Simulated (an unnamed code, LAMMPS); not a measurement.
**Aqueous H3O+ and Cl-, 1.7 mol of acid per kg of water at 280 K (208 atoms): cheaper and dearer calculations compared**

Aim: see how far forces, energy, pressure and gap of aqueous H3O+ and Cl-, 1.7 mol of acid per kg of water at 280 K (208 atoms) move when the settings change, and what each change costs. A setting counts as converged where the r.m.s. difference of forces stays under 1 % of the r.m.s. force.

Calculated with the unnamed code; Kohn-Sham DFT, PBE+D3(BJ), PAW (set soft_2), plane waves.

**1. Starting point**

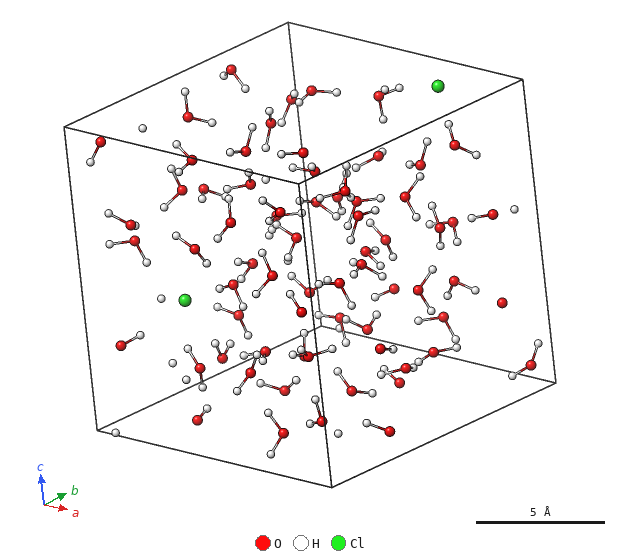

Start, viewed slightly off an axis; oxygen red, hydrogen white, chlorine green. Bonds to atoms that aren't drawn are left out. Some periodic images of atoms are drawn too.

The cell holds 208 atoms: 68 O, 138 H and 2 Cl. Its edges and angles: a = 12.799 Å, b = 12.799 Å, c = 12.799 Å, α = 90.0°, β = 90.0°, γ = 90.0°. 66 H2O, 2 H3O+, 2 Cl- placed at random, at 1.03 g/cm³; overlaps pushed apart, then 10 ps at 420 K with Joung-Cheatham ions (J. Phys. Chem. B 112, 9020 (2008)); MMFF94 bonds, angles, torsions, charges and radii (Halgren, J. Comput. Chem. 17, 490 (1996)) in harmonic and 12-6 forms; SPC/E water (Berendsen, Grigera and Straatsma, J. Phys. Chem. 91, 6269 (1987)). Snapshot after 20 ps at 280 K and fixed volume.

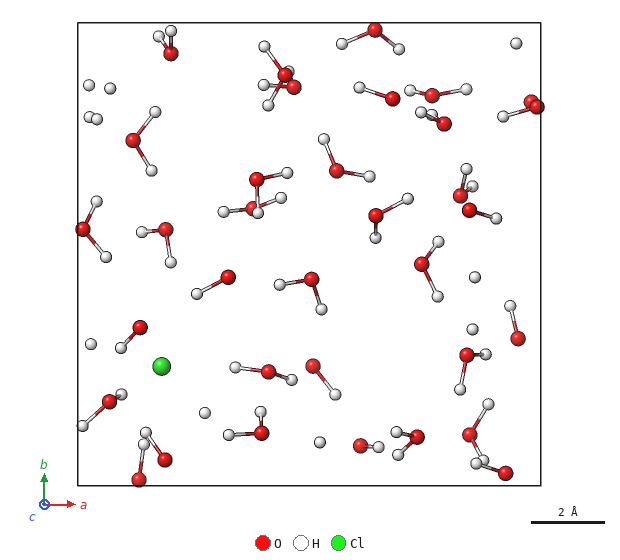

A slice 6 Å thick through the middle of the cell. Bonds to atoms that aren't drawn are left out.

What the set-up can't give: The network of contacts between molecules at the start is that of the classical potential that made the cell, and needn't be the one that DFT or experiment would give. The density was typed from a rule of thumb and may lie off the real one at this temperature. Only the Γ point is sampled in the main run, in a cell whose shortest periodic width is 13 Å.

**2. How the cell was made**

A classical potential makes the cell.

This step: classical MD, Joung-Cheatham ions (J. Phys. Chem. B 112, 9020 (2008)); MMFF94 bonds, angles, torsions, charges and radii (Halgren, J. Comput. Chem. 17, 490 (1996)) in harmonic and 12-6 forms; SPC/E water (Berendsen, Grigera and Straatsma, J. Phys. Chem. 91, 6269 (1987)) (LAMMPS 22 Jul 2025 - Update 4).

The input, in.lmp:

```
# aqueous H3O+ and Cl-, 1.7 mol of salt per kg of water
units real
atom_style full
boundary p p p
bond_style harmonic
angle_style harmonic
dihedral_style opls
improper_style harmonic
special_bonds lj 0 0 0.5 coul 0 0 0.75
read_data data.lmp
neigh_modify delay 0 every 1 check yes one 4000
comm_modify cutoff 12.0
timestep 0.5
thermo_style custom step time temp pe press density
thermo_modify norm yes
# push overlapping molecules apart
pair_style soft 2.6
pair_coeff * * 0.0
variable a equal ramp(1,60)
fix ad all adapt 1 pair soft a * * v_a
velocity all create 420 785811 mom yes dist gaussian
fix lim all nve/limit 0.03
fix lan all langevin 420 420 50 785812 zero yes
thermo 1000
run 3000 post no
unfix ad
pair_style lj/cut/coul/long 9.0
pair_modify mix arithmetic tail yes
pair_coeff 1 1 0.0763 3.3270   # O
pair_coeff 2 2 0.0100 1.2000   # H
pair_coeff 3 3 0.1553 3.1660   # O
pair_coeff 4 4 0.0000 1.0000   # H
pair_coeff 5 5 0.0128 4.8305   # Cl
kspace_style pppm 1.0e-4
# [... 18 lines left out ...]
compute msd all msd com yes
thermo 5000
fix md all nvt temp 280 280 100
run 20000 post no
print "== T280: mean square displacement over the hold $(c_msd[4]:%.2f) A^2"
unfix md
uncompute msd
write_dump all custom T280.dump id type xs ys zs modify sort id
```

The run is started by

```sh
> lmp -in in.lmp -log none -nocite
```

Numbers of over 12 decimals in the logs are rounded to 6 here.

Log:

```text
LAMMPS (22 Jul 2025 - Update 4)
Reading data file ...
  orthogonal box = (0 0 0) to (12.79881 12.79881 12.79881)
  208 atoms
  orthogonal box = (0 0 0) to (12.79881 12.79881 12.79881)
  138 bonds
  72 angles
   Step          Time           Temp          PotEng         Press         Density
         0   0              420            0.2119845      9633.7571      1.0280011
      1000   500            418.76449      0.8066315      31315.445      1.0280011
      2000   1000           373.67395      0.87356369     42063.767      1.0280011
      3000   1500           394.6282       0.74835508     41973.926      1.0280011
PPPM initialization ...
  G vector (1/distance) = 0.30101051
  grid = 8 8 8
  estimated relative force accuracy = 7.051958e-05
   Step          Time           Temp          PotEng         Press         Density
      3000   1500           394.6282       0.15627558     45204.751      1.0280011
      3100   1550           394.6282      -5.5171255     -5750.1573      1.0280011
      3200   1600           394.6282      -5.8530951     -196.50699      1.0280011
      3300   1650           394.6282      -5.9905827     -33.751462      1.0280011
Minimization stats:
  Stopping criterion = max iterations
  Energy initial, next-to-last, final =
      0.15627557781578  -5.98992499924933  -5.99058267017814
  Force two-norm initial, final = 854.43642 15.073489
  Iterations, force evaluations = 300 596
   Step          Time           Temp          PotEng         Press         Density
         0   0              420           -5.9905827      307.58289      1.0280011
      1000   500            385.07041     -4.5542126      11611.127      1.0280011
      2000   1000           396.92533     -4.7746607      8648.3995      1.0280011
   Step          Time           Temp          PotEng         Press         Density
      2000   1000           582.72017     -5.2395415     -12614.47       1.0280011
[... 5 lines left out ...]
   Step          Time           Temp          PotEng         Press         Density
[... 4 lines left out ...]
   Step          Time           Temp          PotEng         Press         Density
[... 2 lines left out ...]
     25000   24000          278.26934     -5.3539497      586.61673      1.0280011
     30000   29000          261.7717      -5.2760187      1075.7366      1.0280011
     35000   34000          313.86353     -5.391312      -154.77219      1.0280011
     37000   36000          314.31016     -5.3669319     -1574.9499      1.0280011
== T280: mean square displacement over the hold 23.97 A^2
```

The input also reads data.lmp (atoms, bonds and types; not printed here).

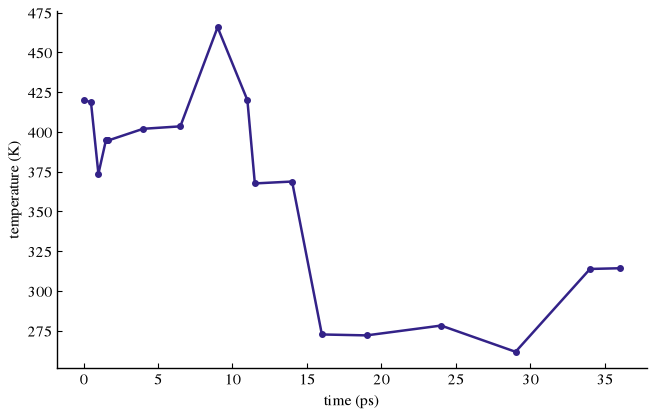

Temperature against time.

**3. Plane-wave single point**

The first run fixes the reference, at a cutoff of 420 eV.

The input, input.yaml:

```yaml
crystal:
  lattice:
    - [12.79881, 0.0, 0.0]
    - [0.0, 12.79881, 0.0]
    - [0.0, 0.0, 12.79881]
  atoms:
    - { symbol: O, position: [0.64409, 0.58335, 0.67499] }
    - { symbol: H, position: [0.6434, 0.53565, 0.61052] }
    - { symbol: H, position: [0.63902, 0.53843, 0.7355] }
    - { symbol: H, position: [0.71277, 0.62008, 0.68548] }
    - { symbol: O, position: [0.95134, 0.24135, 0.88381] }
    - { symbol: H, position: [0.9184, 0.29493, 0.83852] }
    - { symbol: H, position: [0.94946, 0.26057, 0.96044] }
    - { symbol: H, position: [0.90639, 0.1745, 0.87546] }
    - { symbol: O, position: [0.99211, 0.81821, 0.61632] }
    - { symbol: H, position: [0.91906, 0.7975, 0.59787] }
    - { symbol: H, position: [0.04127, 0.79174, 0.56167] }
    - { symbol: O, position: [0.64199, 0.98449, 0.46808] }
    - { symbol: H, position: [0.57054, 0.95467, 0.45755] }
    - { symbol: H, position: [0.69384, 0.94302, 0.4269] }
    - { symbol: O, position: [0.13836, 0.39688, 0.92176] }
    - { symbol: H, position: [0.11831, 0.41528, 0.995] }
    - { symbol: H, position: [0.18197, 0.45423, 0.89151] }
    - { symbol: O, position: [0.47532, 0.45391, 0.17842] }
    - { symbol: H, position: [0.43913, 0.49758, 0.23216] }
    - { symbol: H, position: [0.4958, 0.38544, 0.20999] }
    - { symbol: O, position: [0.88171, 0.48457, 0.20387] }
    - { symbol: H, position: [0.83317, 0.42405, 0.19457] }
    - { symbol: H, position: [0.84763, 0.54962, 0.1772] }
    - { symbol: O, position: [0.79154, 0.78159, 0.54686] }
    - { symbol: H, position: [0.76491, 0.80124, 0.47608] }
    - { symbol: H, position: [0.74159, 0.80679, 0.60139] }
    - { symbol: O, position: [0.25804, 0.81762, 0.88626] }
    - { symbol: H, position: [0.32279, 0.86052, 0.87782] }
    - { symbol: H, position: [0.27553, 0.74201, 0.87715] }
    - { symbol: O, position: [0.88952, 0.09618, 0.1636] }
    - { symbol: H, position: [0.88589, 0.08196, 0.24035] }
    - { symbol: H, position: [0.8182, 0.11379, 0.13698] }
    [... 170 atom lines left out ...]
    - { symbol: H, position: [0.27445, 0.15714, 0.26665] }
    - { symbol: O, position: [0.61079, 0.08609, 0.27515] }
    - { symbol: H, position: [0.64989, 0.08335, 0.34274] }
    - { symbol: H, position: [0.61468, 0.01644, 0.23996] }
    - { symbol: Cl, position: [0.18118, 0.25767, 0.37439] }
    - { symbol: Cl, position: [0.72151, 0.90712, 0.95716] }
kpoints:
  mp_grid: { grid: [1, 1, 1] }
hamiltonian:
  xc: pbe
  dispersion: d3bj
scf:
  occupations: { method: fixed }
output:
  forces: true
  stress: true
  populations: true
  dos:
    method: { smearing: { sigma: 0.15 } }
    de: 0.1
    projected: { site_lists: { Cl: [Cl], H: [H], O: [O] } }
  eigenvalues: true
  write_density: true
  write_potential: true
  volumetric_format: npy
  elf: true
```

The run is started by

```sh
> dft run input.yaml --threads 4 --pin off --max-ram 15872MiB --backend cpu --events-out ev --progress --plain --runs-dir out
```

Log:

```text
Engine: dft, x86_64-unknown-linux-gnu
Pseudopotentials: kind: paw
Pseudopotential: O, paw, valence charge 6, recommended cutoff 420 eV (normal), O.paw
Pseudopotential: H, paw, valence charge 1, recommended cutoff 420 eV (normal), H.paw
Pseudopotential: Cl, paw, valence charge 7, recommended cutoff 420 eV (normal), Cl.paw
[... 5 lines on functional and potentials left out ...]
Crystal: 208 atoms, lattice volume = 2096.567 Å³
Basis set: ecut = 420 eV, 40843 PW (Γ), exchange–correlation on 180×180×180 points (8 copies of the dense FFT grid, shifted against one another)
Bands: 488, of which v1, the nominal top of the filled ones, is band 280 counted from 1 (279 counted from 0)
Symmetry: 1 space group operations
Space group: P1 (ITA 1), of the structure as read, at distance tolerance 1.3e-4 Å
k-points: 1
[... 7 lines on functional and potentials left out ...]
Initial density: superposition of atomic densities (neutral atoms: chi_scale 0, normalization atom), corrected by the library's trained network
Initial wavefunctions: pseudopotential atomic-orbital guess
Functional: x = pbe(κ = 0.804, μ = 0.219515), c = pbe(β = 0.066725)
SCF iter   1: F=—  HF=-42972.357272 eV  |F-HF|=—  |Δ(HF+E_count)|=         —  Δρ=2.81e-3  dr2=2.11e-1  ethr=1.77e-3  ⟨swp⟩=4.0  Hψ=1752  notcnv=0  defer=205
preconditioner: auto → Resta (q_TF=auto, 2.189 Å⁻¹)  ε∞=2.2  [insulator: Δε(μ)=4.151 eV  Ē_g=17.688 eV  n_scr=364 (ndim 8)  ℏωp=19.2 eV  f_vac=0.264  ε∞_Penn≈2.2]
SCF iter   2: F=—  HF=-42972.244712 eV  |F-HF|=—  |Δ(HF+E_count)|=   1.13e-1  Δρ=1.42e-3  dr2=4.74e-2  ethr=3.77e-5  ⟨swp⟩=2.0  Hψ=774  notcnv=0  defer=206
SCF iter   3: F=—  HF=-42972.202359 eV  |F-HF|=—  |Δ(HF+E_count)|=   4.24e-2  Δρ=6.44e-4  dr2=1.19e-2  ethr=8.47e-6  ⟨swp⟩=3.0  Hψ=571  notcnv=0  defer=206
SCF iter   4: F=—  HF=-42972.198239 eV  |F-HF|=—  |Δ(HF+E_count)|=   4.12e-3  Δρ=1.89e-4  dr2=8.29e-4  ethr=2.13e-6  ⟨swp⟩=3.0  Hψ=570  notcnv=0  defer=206
SCF iter   5: F=—  HF=-42972.198254 eV  |F-HF|=—  |Δ(HF+E_count)|=   1.55e-5  Δρ=8.73e-5  dr2=1.31e-4  ethr=1.48e-7  ⟨swp⟩=2.0  Hψ=569  notcnv=0  defer=206
SCF iter   6: F=—  HF=-42972.198249 eV  |F-HF|=—  |Δ(HF+E_count)|=   5.92e-6  Δρ=3.14e-5  dr2=1.55e-5  ethr=2.33e-8  ⟨swp⟩=2.0  Hψ=567  notcnv=0  defer=201
SCF iter   7: F=—  HF=-42972.198418 eV  |F-HF|=—  |Δ(HF+E_count)|=   1.69e-4  Δρ=7.62e-6  dr2=1.10e-6  ethr=2.76e-9  ⟨swp⟩=2.0  Hψ=768  notcnv=0  defer=201
SCF iter   8: F=—  HF=-42972.198418 eV  |F-HF|=—  |Δ(HF+E_count)|=   7.71e-7  Δρ=3.93e-6  dr2=2.60e-7  ethr=1.96e-10  ⟨swp⟩=2.0  Hψ=567  notcnv=0  defer=201
SCF iter   9: F=-42972.198418 eV  HF=-42972.198418 eV  |F-HF|=9.02e-10  |Δ(HF+E_count)|=   5.64e-9  Δρ=1.02e-6  dr2=1.89e-8  ethr=1.79e-11  ⟨swp⟩=20.0  Hψ=4779  notcnv=0
SCF 1 converged in 9 iterations: F = -42972.198418 eV  dr2 = 1.89e-8
  greatest PAW one-centre occupation: 0.907 electrons in one spin orbital (limit 2), on the Cl atom at site 207 (counted from 0), in its partial waves of l = 0
WARN: The input density's exchange-correlation potential varies sharply where the density is thin. Do not read a vacuum level from v_tot or v_xc, or from such a field of the output density. On a cell that repeats whose density bears no net charge and no dipole along the vacuum's axis use v_es (v_loc + v_h of the components); [...]
SCF converged after 9 iterations
Free energy (F): -42972.198418 eV
Harris-Foulkes:  -42972.198418 eV  (|F-HF|=9.02e-10)
Internal energy: -42972.198418 eV  (E = F + TS)
E sigma→0 (E₀):  -42972.198418 eV
Fermi energy:    -2.012834 eV
--- Per-component energies (eV) ---
  E_band       = -5349.424255
  E_kinetic    = 14069.353530
  E_local      = -44033.048292  (includes V_loc(G=0)·N_el)
  E_nonlocal   = 3558.053019
  E_hartree    = 15879.354228
  E_xc         = -6398.986433
  E_vxc        = -8148.256293  (∫ρ·V_xc dr)
  E_paw        = -12176.809500  (= ΣΔE_a)
  E_vpaw       = -2554.243799  (= ΣTr[D̂ρ^β])
  E_aug_tail   = 0.011188  (compensation charges beyond the density's cutoff)
  E_ewald      = -13862.785967
  E_disp       = -7.340191  (pairwise vdW)
  E_smearing   = -0.000000  (= −TS)
  E_closure    = 0.000000  (closes the sum)
  Σ components = -42972.198418   (vs F -42972.198418, Δ=0.00e0)
--- Forces (eV/Å), atoms counted from 1 ---
  atom   1  O     -0.29800081     1.19191401    -1.33245412
  atom   2  H      0.56371554     0.27841269     0.40994723
  atom   3  H     -0.21662381    -1.74632281     1.52443476
  atom   4  H      0.43618926    -0.48946354    -0.47088491
  atom   5  O     -0.06065768    -1.47517347     0.40929879
  atom   6  H     -0.68680553     1.09074569    -0.68229077
  atom   7  H      0.55032535     0.34208183     0.08455222
  atom   8  H     -0.14785003     0.60076244    -0.25370290
  atom   9  O     -0.23870326     0.35735070     0.04632041
  atom  10  H      0.36227394    -0.02265706    -0.16703754
  atom  11  H     -0.48494539    -0.04802849     0.32927876
  atom  12  O     -0.07176745    -0.01951143    -0.40842807
  atom  13  H      0.83358423    -0.08682336     0.10828680
  atom  14  H     -0.56214496    -0.02541527     0.31398621
[...]
atom 207  Cl     0.12056040    -0.04953247    -0.31909885
  atom 208  Cl     0.14548144    -0.22492584     0.32677698
  max |Σ_I F_I| component: 2.44e-5 eV/Å
--- Stress (GPa, compression-positive) ---
       -2.565385      -0.133317      -0.008435
       -0.133317      -2.785063      -0.001146
       -0.008435      -0.001146      -2.497084
  P = ⅓ Tr σ = -2.6158 GPa (-26.158 kbar)
--- Band table (eV) ---
  k-point 0: bands = ["-23.6295", "-23.3209", "-22.2814", "-21.9371", [... 472 levels ...], "10.9824", "11.0185", "11.0506", "11.0606", "11.0780", "11.1357", "11.1489", "11.1943", "11.2236", "11.2370", "11.2551", "11.3096"]
--- Löwdin populations: 208 sites ---
  site symbol       q [e]
     0      O      6.4875
     1      H      0.5685
     2      H      0.5743
[...]
207     Cl      7.4742
  spilling = 0.010829 (of n_electrons = 560.000000)
```

The job ended after 31 s (4 threads of Intel Xeon 6975P-C (Granite Rapids), shared host; peak memory 3 GiB).

The program notes that the exchange-correlation potential is rough where the density is thin.

Numbers from this run:

```
free energy                                      : -42972.1984 eV
free energy per atom                             : -206.5971 eV/atom
SCF cycles                                       : 9
pressure                                         : -2.616 GPa
r.m.s. force component                           : 0.5215 eV/Å
longest force                                    : 2.328 eV/Å
Fermi energy                                     : -2.013 eV
gap (highest filled to lowest empty level) : 3.933 eV
spilling of the projection                       : 0.01083
```

The r.m.s. force component of 0.52 eV/Å and the pressure of -2.6 GPa set the scale for the differences below.

**4. K-mesh 2×2×2**

Large cells are often run on few k-points; this run checks whether the reference had enough.

input.yaml, the sections that differ from step 3:

```yaml
kpoints:
  mp_grid: { grid: [2, 2, 2] }
output:
  forces: true
  stress: true
  populations: true
  dos:
    method: { smearing: { sigma: 0.08 } }
    de: 0.1
    projected: { site_lists: { Cl: [Cl], H: [H], O: [O] } }
  eigenvalues: true
# crystal, hamiltonian, scf: as in step 3
```

Log:

```text
[...]
Crystal: 208 atoms, lattice volume = 2096.567 Å³
Basis set: ecut = 420 eV, 40843 PW (Γ), exchange–correlation on 180×180×180 points (8 copies of the dense FFT grid, shifted against one another)
Bands: 488, of which v1, the nominal top of the filled ones, is band 280 counted from 1 (279 counted from 0)
Symmetry: 1 space group operations
[...]
k-points: 8
[...]
SCF iter   1: F=—  HF=-42972.404568 eV  |F-HF|=—  |Δ(HF+E_count)|=         —  Δρ=2.81e-3  dr2=2.11e-1  ethr=1.77e-3  ⟨swp⟩=4.0  Hψ=13886  notcnv=0  defer=1636
[...]
SCF iter   8: F=—  HF=-42972.245405 eV  |F-HF|=—  |Δ(HF+E_count)|=   7.71e-7  Δρ=3.95e-6  dr2=2.63e-7  ethr=2.01e-10  ⟨swp⟩=2.0  Hψ=4525  notcnv=0  defer=1622
SCF iter   9: F=-42972.245405 eV  HF=-42972.245405 eV  |F-HF|=9.75e-10  |Δ(HF+E_count)|=   8.89e-9  Δρ=1.03e-6  dr2=1.92e-8  ethr=1.79e-11  ⟨swp⟩=15.4  Hψ=28641  notcnv=0
SCF 1 converged in 9 iterations: F = -42972.245405 eV  dr2 = 1.92e-8
[...]
SCF converged after 9 iterations
Free energy (F): -42972.245405 eV
[...]
Internal energy: -42972.245405 eV  (E = F + TS)
E sigma→0 (E₀):  -42972.245405 eV
Fermi energy:    -2.011219 eV
[...]
Σ components = -42972.245405   (vs F -42972.245405, Δ=0.00e0)
--- Forces (eV/Å), atoms counted from 1 ---
  atom   1  O     -0.29808977     1.19182636    -1.33245388
  atom   2  H      0.56371064     0.27846455     0.40980437
  atom   3  H     -0.21667928    -1.74632731     1.52458096
  atom   4  H      0.43634292    -0.48936202    -0.47073410
[...]
atom 208  Cl     0.14319427    -0.22606237     0.32627920
  max |Σ_I F_I| component: 2.28e-5 eV/Å
--- Stress (GPa, compression-positive) ---
       -2.564815      -0.132347      -0.008379
       -0.132347      -2.784824      -0.000915
       -0.008379      -0.000915      -2.496499
  P = ⅓ Tr σ = -2.6154 GPa (-26.154 kbar)
--- Band table (eV; the first three rows and the last of 8) ---
[...]
--- Löwdin populations: 208 sites ---
  site symbol       q [e]
     0      O      6.4874
     1      H      0.5685
     2      H      0.5743
[...]
207     Cl      7.4739
  spilling = 0.010830 (of n_electrons = 560.000000)
```

Run time: 4.4 min. Hardware: 4 threads; peak memory 12 GiB; 17 min of CPU time.

The program notes that it cut back its work space to fit the memory limit.

Forces differ from the reference by 0.39 meV/Å r.m.s., 0.074 % of their size, well within a tolerance of 1 %; the energy by -0.23 meV/atom. It took 4.4 min and 9 cycles; the reference's time can't be set against it, since the two runs asked for unlike analyses.

[end of part 1 of 4]

[Logs are printed without paths, hosts, clocks, repeated set-up lines and the standing remarks that a program may print on its own settings, such as how far it seeks lower states.]

[Hosts, paths, dates, database ids (printed as entryN), source tags and the programs' standing remarks are cut or masked in the printed files.]

[The MMFF94 radii named for the starting cell were scaled by 0.96; in molecules described by MMFF94, hydrogen bound to N, O or S took a small fixed 12-6 site in their place.]
